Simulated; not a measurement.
# V_Sr (0) in a 54-atom cell of SrCl2 (Fm-3m), part 2 of 2

How does the lattice of SrCl2 (Fm-3m) respond to V_Sr at charge 0, and which states lie at the filling edge? The model is a cell of 54 host atoms with 1 Sr taken out.

Plane-wave PAW DFT, PBEsol; relaxation and single points of a defect supercell.

So far: The starting structure; Relaxing the atoms, PBEsol.

### Step 3. Single point

Level of this step: plane-wave PAW DFT, PBEsol; single point of a neutral defect supercell on the structure relaxed with PBEsol.

The relaxed structure is kept and the sampling changed to a 2×2×2 shifted mesh. This run also reports how far each state near the gap is spread.

The sampling is now a 2×2×2 shifted mesh.

The input, q0.point/input.yaml:

```yaml
crystal:
  checkpoint: "../q0.relax.run"
  host: checkpoint
basis:
  ecutwfc: 420
  xc_grid: 2
hamiltonian:
  xc: pbesol
kpoints:
  mp_grid: { grid: [2, 2, 2], shift: [0.5, 0.5, 0.5] }
scf:
  occupations: { method: fermi_dirac, width: 0.01 }
  max_iter: 100
output:
  forces: true
  eigenvalues: true
  charged_corrections:
    epsilon: 3.02
    static_epsilon: 7.8
    defect_position: [0.5, 0.333333, 0.666667]
  eigenstates: { localisation: true }
  populations: true
  band_densities: [{ bands: [v1, v1] }, { bands: [c1, c1] }]
  write_density: true
  write_potential: true
  volumetric_format: npy
  elf: true
checkpoint:
  read: "../q0.relax.run"
  write: "../q0.point.run"
  compress: false
  write_wavefunctions: false
  write_every: 100000
```

Command:

```
$ dft run input.yaml --threads 4 --pin off --max-ram 14131MiB --backend cpu --events-out ev --progress --plain --runs-dir out
```

Numbers of over 12 decimals in the logs are rounded to 6 here.

What it wrote:

```text
[...]
crystal.checkpoint: the structure is that of <dir>, a `relax` run, at its step 4: its result, under pbesol at a charge of 0 e; 53 atoms read, 0 with a starting moment; crystal.structure_sha256 for this input is
[...]
Crystal: 53 atoms, lattice volume = 1483.219 Å³
Basis set: ecut = 420 eV, 29085 PW (Γ), exchange–correlation on 144×200×200 points (8 copies of the dense FFT grid, shifted against one another)
Bands: 264, of which v1, the nominal top of the filled ones, is band 211 counted from 1 (210 counted from 0)
Symmetry: 1 space group operations
[...]
k-points: 4 of 8 (time reversal used)
[...]
Stability of the state it starts from, as read at its close in the unpolarized treatment: not read negative (Ritz values of 1 − χ₀K, real part plus size of imaginary part, from 1.0 to 1.1, by its mixing steps under no symmetry)
[...]
iter 1 solved again at ethr=3.36e-6 eV; its pass at ethr=3.10e-3 eV (dr2=1.42e-2 eV) is discarded
[...]
SCF iter   8: F=-97682.365214 eV  HF=-97682.365214 eV  |F-HF|=3.08e-8  |Δ(HF+E_count)|=   1.31e-7  Δρ=1.18e-6  dr2=4.83e-8  ethr=2.37e-11  ⟨swp⟩=14.0  Hψ=8932  notcnv=0
SCF 1 converged in 8 iterations: F = -97682.365214 eV  dr2 = 4.83e-8
[...]
SCF converged after 8 iterations
Free energy (F): -97682.365214 eV
[...]
Internal energy: -97682.363346 eV  (E = F + TS)
E sigma→0 (E₀):  -97682.364280 eV
Entropy (-TS):   -0.001868 eV (-0.035 meV/atom)
Fermi energy:    2.933864 eV
[...]
--- Forces (eV/Å), atoms counted from 1 ---
  atom   1  Sr    -0.00530390     0.00206765     0.00338260
  atom   2  Cl     0.00020057     0.00078903     0.00532807
  [... 2 atoms left out ...]
  atom   5  Cl    -0.00431491     0.00453818     0.00600205
  [... 2 atoms left out ...]
  atom   8  Cl     0.00671694     0.00612799     0.00501322
  [... 5 atoms left out ...]
  atom  14  Cl     0.00696834     0.00428898     0.00756183
  [... 3 atoms left out ...]
  atom  18  Cl    -0.01220483    -0.00644809    -0.00695526
  [... 9 atoms left out ...]
  atom  28  Sr    -0.00106679     0.00328059    -0.00277836
  [... 3 atoms left out ...]
  atom  32  Cl     0.00826984     0.00523712     0.00814160
  [... 3 atoms left out ...]
  atom  36  Cl    -0.00728751    -0.00225877    -0.00845675
  [... 5 atoms left out ...]
  atom  42  Cl    -0.00860268    -0.00828455    -0.00191908
  [... 1 atom left out ...]
  atom  44  Cl     0.00163747    -0.00447128    -0.00706775
  [... 3 atoms left out ...]
  atom  48  Sr    -0.00553989    -0.00452638     0.00273446
  [... 5 atoms left out ...]
  max |Σ_I F_I| component: 4.51e-6 eV/Å
--- Band table (eV) ---
[...]
[... further k-points left out ...]
--- Löwdin populations: 53 sites ---
  site symbol       q [e]
     0     Sr      8.3620
     1     Cl      7.7087
  [... 2 atoms left out ...]
     4     Cl      7.6005
  [... 2 atoms left out ...]
     7     Cl      7.6105
  [... 5 atoms left out ...]
    13     Cl      7.6104
  [... 3 atoms left out ...]
    17     Cl      7.6015
  [... 9 atoms left out ...]
    27     Sr      8.3598
  [... 3 atoms left out ...]
    31     Cl      7.6009
  [... 3 atoms left out ...]
    35     Cl      7.6100
  [... 5 atoms left out ...]
    41     Cl      7.6100
  [... 1 atom left out ...]
    43     Cl      7.6008
  [... 3 atoms left out ...]
    47     Sr      8.3598
  [... 5 atoms left out ...]
  spilling = 0.008465 (of n_electrons = 422.000000)
--- Band densities, each state counted as filled ---
  window                                       electrons  max residual (eV)  cut levels
  bands: [v1, v1]                               2.000000             3.3e-9           0
  bands: [c1, c1]                               2.000000             3.1e-6           0
```

Elapsed: 2.2 min, on 4 threads of Arm Neoverse V2, shared host; peak memory 6.4 GiB.

Under PBEsol at a 2×2×2 shifted mesh the largest force component on this structure is 0.02 eV/Å.

States next to the filling edge at the first k-point, on the run's own zero (eigenstates.tsv). The participation number counts the atoms that a state is spread over, of 53; bands count from 0.

```tsv
spin	band	energy (eV)	occupation	participation	largest share on	share
both	205	2.709	2.00	31.4	Cl36	0.05
both	206	2.785	2.00	18.8	Cl5	0.10
both	207	2.801	2.00	10.1	Cl32	0.16
both	208	2.839	2.00	20.4	Cl14	0.09
both	209	2.856	2.00	19.8	Cl44	0.08
both	210	2.892	1.97	26.7	Cl42	0.07
both	211	2.990	0.01	20.8	Cl32	0.08
both	212	8.571	0.00	51.9	Cl46	0.02
both	213	8.747	0.00	42.1	Sr4	0.05
both	214	8.750	0.00	36.4	Sr4	0.06
both	215	8.755	0.00	34.7	Sr1	0.06
```

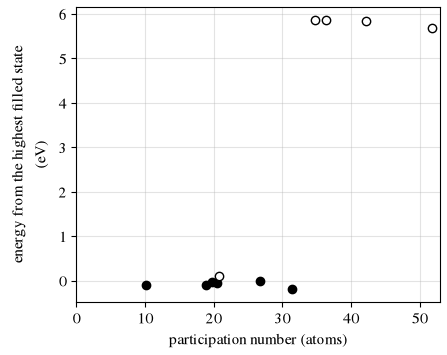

States next to the filling edge at the first k-point: energy against spread. Filled marks are occupied, open marks empty.

Under PBEsol at the first k-point of a 2×2×2 shifted mesh, the highest filled state is spread over 27 of 53 atoms, and the lowest empty one, 0.10 eV above it, is spread over 21 of 53 atoms.

Löwdin populations of the atoms near the centre, and their excess over far atoms of the same element, which can also hold differences between inequivalent host sites (the log counts sites from 0):

```tsv
atom	distance from the centre (Å)	electrons	excess
Cl42	3.07	7.610	-0.089
Cl36	3.07	7.610	-0.089
Cl14	3.07	7.610	-0.088
Cl8	3.07	7.610	-0.088
Cl32	3.07	7.601	-0.098
Cl18	3.08	7.601	-0.097
Cl5	3.09	7.601	-0.098
Cl44	3.09	7.601	-0.098
```

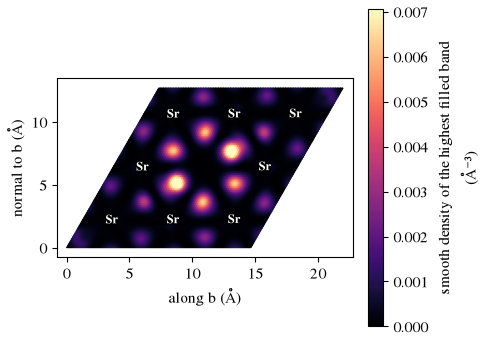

Smooth density of the highest filled band in the bc plane at fractional x = 0.500, through the centre, with atoms of Sr within 0.45 Å of it.

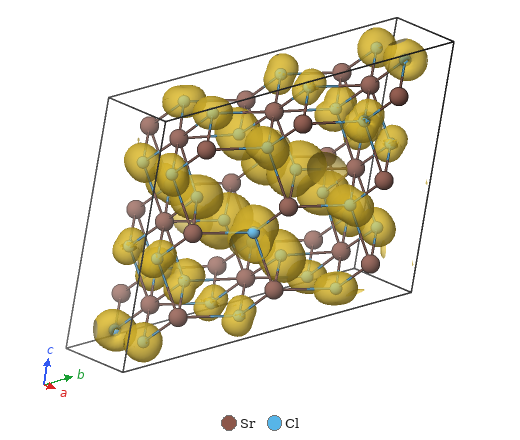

Surface of smooth density of the highest filled band = 0.0036 Å⁻³, which holds about 70 % of the integral of its size.

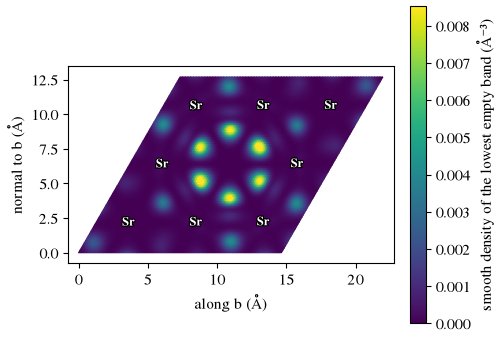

Smooth density of the lowest empty band in the bc plane at fractional x = 0.500, through the centre, with atoms of Sr within 0.45 Å of it.

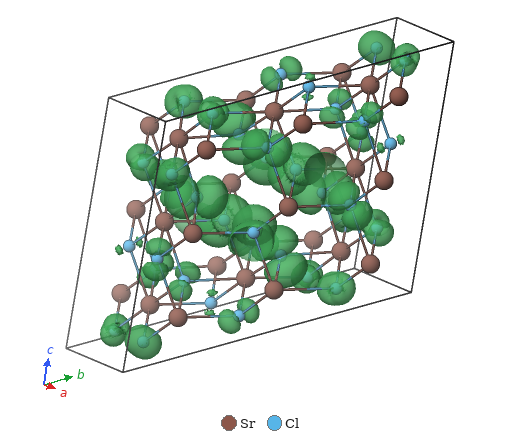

Surface of smooth density of the lowest empty band = 0.0042 Å⁻³, which holds about 70 % of the integral of its size.

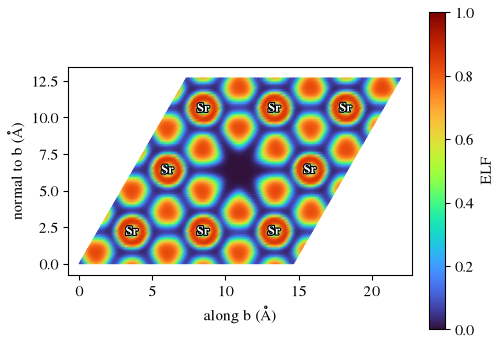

ELF in the bc plane at fractional x = 0.500, through the centre, with atoms of Sr within 0.45 Å of it. It is the smooth field of the valence electrons, not physical close to the nuclei.

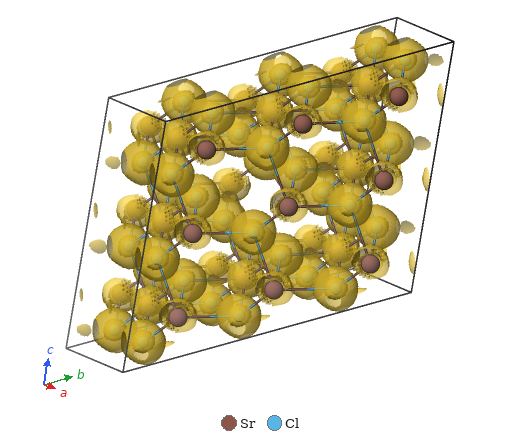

Surface of ELF = 0.81.

### Step 4. Results

```json
{"charge": "0", "total moment": "none, the run has no spin polarisation", "energy gained in the first finished relaxation of this state as set up": "0.31 eV, from the randomly displaced start", "largest displacement from the ideal sites": "0.10 Å", "atoms nearest to the centre": "Cl 3.07, Cl 3.07, Cl 3.07, Cl 3.07, Cl 3.07, Cl 3.08, Cl 3.09, Cl 3.09 Å", "highest filled state at the first k-point": "spread over 27 of 53 atoms", "lowest empty state at the first k-point": "0.10 eV above it, spread over 21 of 53 atoms"}
```

What this shows: At charge 0 the cell relaxes by 0.31 eV from its start (a figure that depends in part on that start) in its first finished relaxation; after the last one (PBEsol) atoms stand up to 0.10 Å from the ideal sites; at the first k-point the highest filled state is spread over 27 of 53 atoms and the lowest empty one lies 0.10 eV above it. place-levels (PBEsol) holds charge 0 at 0 μB (lowest) and 2 μB (0.03 eV over the lowest), and puts (+1/0) at 0.00 eV (with band filling) and (0/−1) at 0.23 eV above the valence top, with a gap of 5.25 eV. The energy fell by 0.314 eV from the randomly displaced start; against the sites as typed, Cl44 ends farthest off, by 0.10 Å. Limits: PBEsol makes the gap too small and tends to spread out bound carriers.

[Logs are printed without paths, hosts, clocks, repeated set-up lines and the standing remarks that a program may print on its own settings, such as how far it seeks lower states.]

[Hosts, paths, dates, database ids (printed as entryN), source tags and the programs' standing remarks are cut or masked in the printed files.]

[A defect's name tells the site on which it was built; relaxed atoms can leave that site.]

[For some hosts the program warned that the k-mesh of the response run may be too coarse for force constants and the static dielectric constant; such warnings are not shown here.]
